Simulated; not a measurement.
Geometry relaxation of Mg₉O₈ (part 3 of 3)

The same run, continued: Mg₉O₈ (defect cell, 17 atoms in the cell); DFT PBE, scalar-relativistic, plane waves, PAW, PAW set soft_1, no spin polarisation; cutoff 420 eV, 2×2×2 k-mesh, Gaussian smearing of 0.02 eV. The structure derives from an entry of the Crystallography Open Database. It belongs to a series of runs on one base structure; here: end point A relaxed.

Geometry of the input (Å; fractional positions):
```
0.0000  4.2160  4.2160
4.2160  0.0000  4.2160
4.2160  4.2160  0.0000
Mg 0.0000  0.0000  0.0000
O  0.2500  0.2500  0.2500
Mg 0.0000  -0.0000  0.5000
O  0.2500  0.2500  0.7500
Mg 0.0000  0.5000  -0.0000
O  0.2500  0.7500  0.2500
Mg 0.0000  0.5000  0.5000
O  0.2500  0.7500  0.7500
Mg 0.5000  0.0000  -0.0000
O  0.7500  0.2500  0.2500
Mg 0.5000  0.0000  0.5000
O  0.7500  0.2500  0.7500
Mg 0.5000  0.5000  -0.0000
O  0.7500  0.7500  0.2500
Mg 0.5000  0.5000  0.5000
O  0.7500  0.7500  0.7500
Mg 0.6363  0.1201  0.1269
```

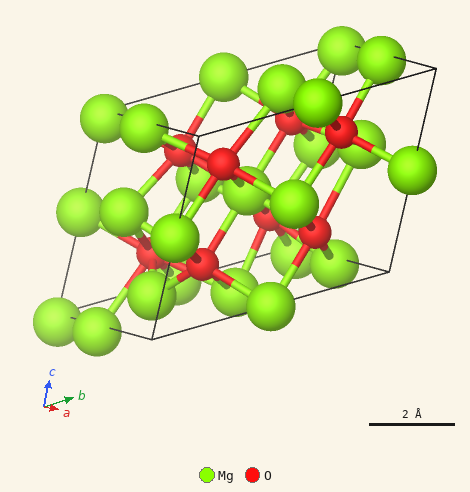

*The geometry at step 8 of the log (ball-and-stick view of the cell of the calculation, seen slightly off an axis).*

**Trajectory as extended XYZ, continued**
```
17
Lattice="0.0000 4.2160 4.2160 4.2160 0.0000 4.2160 4.2160 4.2160 0.0000" Properties=species:S:1:pos:R:3:forces:R:3 step=5 energy=-21862.00319
Mg   -0.1920    0.1886    0.1908   -0.0045   0.0371   0.0150
O     2.1180    2.0925    2.0959   -0.0593  -0.0298   0.0273
Mg    2.1053    2.1073   -0.0048   -0.0769   0.0736  -0.0592
O     4.2736    4.1642    2.1692    0.0954  -0.0711   0.0883
Mg    2.1064   -0.0056    2.1084   -0.0693  -0.0492   0.0687
O     4.2681    2.1676    4.1661    0.0623   0.0760  -0.0537
Mg    4.2202    2.1079    2.1101    0.0636   0.0776   0.0803
O     6.2617    4.1609    4.1572   -0.0959  -0.0884  -0.1041
Mg   -0.1726    1.9307    1.9329    0.0107   0.0478   0.0276
O     2.1489    4.2515    4.2549    0.0082  -0.0889  -0.0210
Mg    2.2928    4.3959    1.9219   -0.0083   0.0313   0.0186
O     4.1936    6.2961    4.2362    0.0595  -0.0241  -0.0938
Mg    2.2856    1.9269    4.3911   -0.0134   0.0438   0.0038
O     4.1816    4.2448    6.2876    0.0125  -0.1147  -0.0143
Mg    4.2170    4.2118    4.2138    0.0588  -0.0560  -0.0584
O     6.2755    6.3785    6.3746   -0.0494   0.0795   0.0589
Mg    1.0494    3.1897    3.1747    0.0060   0.0550   0.0160
17
Lattice="0.0000 4.2160 4.2160 4.2160 0.0000 4.2160 4.2160 4.2160 0.0000" Properties=species:S:1:pos:R:3:forces:R:3 step=6 energy=-21862.01325
Mg   -0.1954    0.2007    0.1970   -0.0043  -0.0267  -0.0199
O     2.1060    2.0859    2.1012    0.0235  -0.0378   0.0061
Mg    2.1008    2.1101   -0.0069   -0.0174   0.0270  -0.0067
O     4.2877    4.1563    2.1834   -0.0245  -0.0481  -0.0567
Mg    2.1008   -0.0089    2.1136    0.0042   0.0112   0.0202
O     4.2785    2.1831    4.1579   -0.0272  -0.0655  -0.0233
Mg    4.2216    2.1101    2.1135    0.0162   0.0124   0.0276
O     6.2480    4.1510    4.1434    0.0629   0.0110   0.0316
Mg   -0.1809    1.9328    1.9297    0.1306   0.1176   0.1199
O     2.1578    4.2397    4.2567   -0.0033  -0.0755   0.0124
Mg    2.2969    4.4110    1.9205   -0.0514  -0.0682   0.0295
O     4.2025    6.2865    4.2204    0.0218  -0.0048   0.0059
Mg    2.2910    1.9295    4.4017   -0.1021   0.0764  -0.1146
O     4.1790    4.2268    6.2783   -0.0353  -0.0261  -0.0185
Mg    4.2233    4.2053    4.2073    0.0147   0.0079   0.0099
O     6.2646    6.3968    6.3880   -0.0229  -0.0371  -0.0286
Mg    1.0507    3.1927    3.1750    0.0144   0.1261   0.0050
17
Lattice="0.0000 4.2160 4.2160 4.2160 0.0000 4.2160 4.2160 4.2160 0.0000" Properties=species:S:1:pos:R:3:forces:R:3 step=7 energy=-21862.01701
Mg   -0.1959    0.2008    0.1961   -0.0220   0.0075   0.0293
O     2.1074    2.0857    2.1034   -0.0067  -0.0417   0.0166
Mg    2.1009    2.1106   -0.0062   -0.0188  -0.0046  -0.0187
O     4.2855    4.1538    2.1794   -0.0043   0.0001  -0.0167
Mg    2.1008   -0.0088    2.1153   -0.0066  -0.0079  -0.0050
O     4.2759    2.1790    4.1568   -0.0155  -0.0257   0.0123
Mg    4.2212    2.1090    2.1139    0.0183   0.0079   0.0188
O     6.2523    4.1528    4.1461    0.0163   0.0043   0.0053
Mg   -0.1769    1.9374    1.9333    0.0365   0.0296   0.0364
O     2.1584    4.2355    4.2585    0.0351  -0.0419   0.0470
Mg    2.2953    4.4099    1.9209    0.0165  -0.0038  -0.0079
O     4.2051    6.2881    4.2211    0.0223  -0.0253  -0.0115
Mg    2.2874    1.9330    4.3974   -0.0350   0.0353  -0.0362
O     4.1765    4.2263    6.2770   -0.0418  -0.0348  -0.0307
Mg    4.2249    4.2052    4.2074   -0.0053  -0.0065  -0.0062
O     6.2635    6.3939    6.3852    0.0108  -0.0138  -0.0150
Mg    1.0508    3.1973    3.1753    0.0002   0.1215  -0.0178
17
Lattice="0.0000 4.2160 4.2160 4.2160 0.0000 4.2160 4.2160 4.2160 0.0000" Properties=species:S:1:pos:R:3:forces:R:3 step=8 energy=-21862.02272
Mg   -0.1991    0.2069    0.1990   -0.0562  -0.0069   0.0730
O     2.1032    2.0809    2.1124   -0.0114  -0.0172   0.0017
Mg    2.1000    2.1073   -0.0060    0.0076  -0.0166  -0.0054
O     4.2858    4.1508    2.1772   -0.0295   0.0390  -0.0068
Mg    2.0993   -0.0115    2.1171   -0.0188   0.0021   0.0046
O     4.2719    2.1753    4.1569    0.0191   0.0107   0.0215
Mg    4.2214    2.1057    2.1152   -0.0035  -0.0090  -0.0156
O     6.2548    4.1547    4.1464    0.0032  -0.0098   0.0257
Mg   -0.1718    1.9475    1.9389   -0.0219  -0.0560  -0.0149
O     2.1685    4.2206    4.2697    0.0613   0.0147   0.0609
Mg    2.2972    4.4161    1.9188    0.0833   0.0125  -0.0666
O     4.2160    6.2866    4.2148   -0.0154  -0.0370   0.0083
Mg    2.2812    1.9427    4.3916   -0.0024  -0.0227   0.0051
O     4.1646    4.2162    6.2664   -0.0347  -0.0120  -0.0369
Mg    4.2265    4.2022    4.2060    0.0123   0.0059  -0.0274
O     6.2627    6.3928    6.3819    0.0232  -0.0107   0.0173
Mg    1.0510    3.2148    3.1743   -0.0163   0.1130  -0.0445
17
Lattice="0.0000 4.2160 4.2160 4.2160 0.0000 4.2160 4.2160 4.2160 0.0000" Properties=species:S:1:pos:R:3:forces:R:3 step=9 energy=-21862.02833
Mg   -0.2095    0.2151    0.2088    0.0128  -0.0126   0.0232
O     2.0935    2.0740    2.1265   -0.0235   0.0359  -0.0054
Mg    2.1023    2.0999   -0.0034    0.0013  -0.1001  -0.0074
O     4.2817    4.1482    2.1729   -0.0173   0.0636   0.0154
Mg    2.0921   -0.0150    2.1254    0.0334  -0.0208  -0.0636
O     4.2703    2.1702    4.1573    0.0201   0.0343   0.0408
Mg    4.2197    2.0986    2.1140   -0.0027  -0.0828  -0.0128
O     6.2599    4.1536    4.1513   -0.0261  -0.0114   0.0060
Mg   -0.1637    1.9622    1.9485   -0.0891  -0.0779  -0.0916
O     2.1940    4.1992    4.2952   -0.0167   0.0137  -0.0202
Mg    2.3063    4.4259    1.9094    0.0557   0.0168  -0.0226
O     4.2314    6.2809    4.2038   -0.0144   0.0237  -0.0112
Mg    2.2684    1.9584    4.3801    0.0736  -0.0239   0.0748
O     4.1395    4.1993    6.2415    0.0181  -0.0072   0.0114
Mg    4.2349    4.1987    4.1989   -0.0531  -0.0217   0.0235
O     6.2625    6.3883    6.3808    0.0394   0.0113   0.0218
Mg    1.0499    3.2520    3.1697   -0.0116   0.1589   0.0182
17
Lattice="0.0000 4.2160 4.2160 4.2160 0.0000 4.2160 4.2160 4.2160 0.0000" Properties=species:S:1:pos:R:3:forces:R:3 step=10 energy=-21862.03038
Mg   -0.2126    0.2184    0.2143   -0.0394  -0.0571   0.0228
O     2.0884    2.0771    2.1299   -0.0130   0.0297   0.0020
Mg    2.1020    2.0855   -0.0040    0.0187   0.0306   0.0172
O     4.2792    4.1500    2.1724    0.0175   0.0157   0.0246
Mg    2.0921   -0.0185    2.1232   -0.0176   0.0077   0.0437
O     4.2713    2.1685    4.1613    0.0007   0.0482   0.0013
Mg    4.2207    2.0873    2.1146   -0.0154   0.0031  -0.0164
O     6.2604    4.1501    4.1537   -0.0227   0.0064  -0.0169
Mg   -0.1621    1.9687    1.9499   -0.0046  -0.0591  -0.0138
O     2.1993    4.1920    4.3006    0.0468   0.0363   0.0452
Mg    2.3125    4.4302    1.9055    0.0394  -0.0513  -0.0568
O     4.2351    6.2845    4.1988   -0.0064   0.0228  -0.0030
Mg    2.2665    1.9671    4.3780    0.0153  -0.0690   0.0081
O     4.1318    4.1935    6.2337   -0.0347   0.0181  -0.0369
Mg    4.2329    4.1954    4.1987    0.0437   0.0083  -0.0190
O     6.2666    6.3852    6.3817   -0.0023   0.0462   0.0050
Mg    1.0490    3.2742    3.1685   -0.0262  -0.0366  -0.0071
17
Lattice="0.0000 4.2160 4.2160 4.2160 0.0000 4.2160 4.2160 4.2160 0.0000" Properties=species:S:1:pos:R:3:forces:R:3 step=11 energy=-21862.03179
Mg   -0.2136    0.2132    0.2146   -0.0086  -0.0104   0.0129
O     2.0875    2.0817    2.1288    0.0110  -0.0004  -0.0053
Mg    2.1025    2.0870   -0.0034   -0.0091  -0.0004  -0.0174
O     4.2813    4.1501    2.1749    0.0047   0.0059   0.0050
Mg    2.0926   -0.0170    2.1244   -0.0127  -0.0102   0.0072
O     4.2715    2.1709    4.1619    0.0004  -0.0031  -0.0098
Mg    4.2202    2.0866    2.1142    0.0187   0.0073   0.0116
O     6.2581    4.1491    4.1517   -0.0065   0.0138  -0.0057
Mg   -0.1627    1.9644    1.9481   -0.0002  -0.0154   0.0009
O     2.1999    4.1952    4.3016    0.0046   0.0138   0.0053
Mg    2.3138    4.4245    1.9034    0.0116  -0.0098  -0.0075
O     4.2332    6.2892    4.1988   -0.0133  -0.0097   0.0201
Mg    2.2682    1.9629    4.3789    0.0018  -0.0082   0.0033
O     4.1309    4.1950    6.2329   -0.0001   0.0123  -0.0005
Mg    4.2340    4.1968    4.1992    0.0060  -0.0021  -0.0126
O     6.2674    6.3874    6.3819   -0.0091  -0.0071   0.0000
Mg    1.0483    3.2723    3.1690    0.0008   0.0238  -0.0077
```

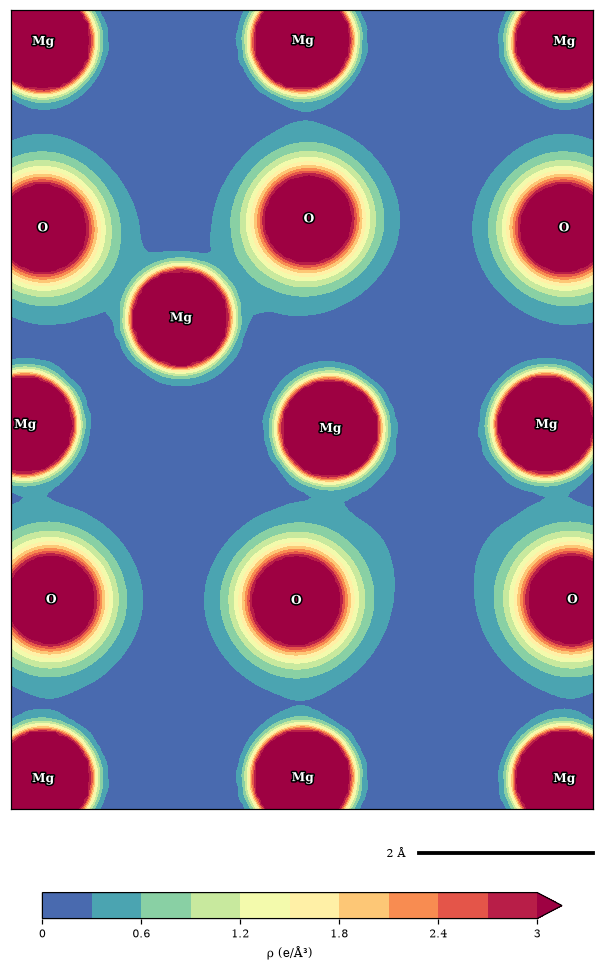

*Valence electron density on the (11̄0) plane of the calculation cell.*

The section cuts through Mg and O sites. Mg–O (1.86 Å): ρ is about 0.59 e/Å³ halfway. Mg–O (2.01 Å): ρ is about 0.43 e/Å³ halfway. Mg–O (2.03 Å): ρ is about 0.39 e/Å³ halfway. Mg–O (2.13 Å): ρ at the midpoint is about 0.31 e/Å³. Away from the nuclei the density in this plane falls to 0.07 e/Å³ at its lowest. The fields are those of the smooth PAW valence density.

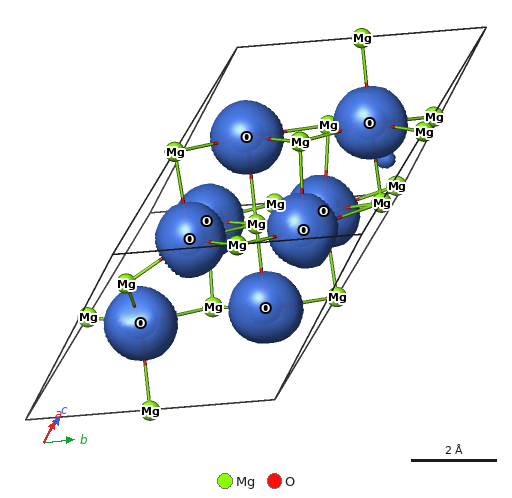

*Isosurface of the electron localisation function at 0.7 (blue), seen at an oblique angle. Core shells and regions of very low density are left out. Sticks mark near contacts. The outline is the calculation cell.*

Profiles from the grid: Mg–O (1.86 Å): the ELF is about 0.35 at the midpoint. Mg–O (1.99 Å): the ELF is about 0.30 at the midpoint.

**Results in brief**

| quantity | value |
| --- | --- |
| outcome | converged |
| electrons treated | 138 |
| free energy | −21862.0318 eV |
| Fermi energy | 15.549 eV |
| final volume | 149.88 Å³ |
| largest force (length of the vector) at the end | 0.026 eV/Å |
| wall time | 46 s |
| peak memory | 0.41 GiB |

**Notes**

The k-point mesh may be coarse for a cell of this size, so the results may not be converged.

Hardware: one thread of Arm Neoverse V2. The host was shared with other jobs. The program was a development build.
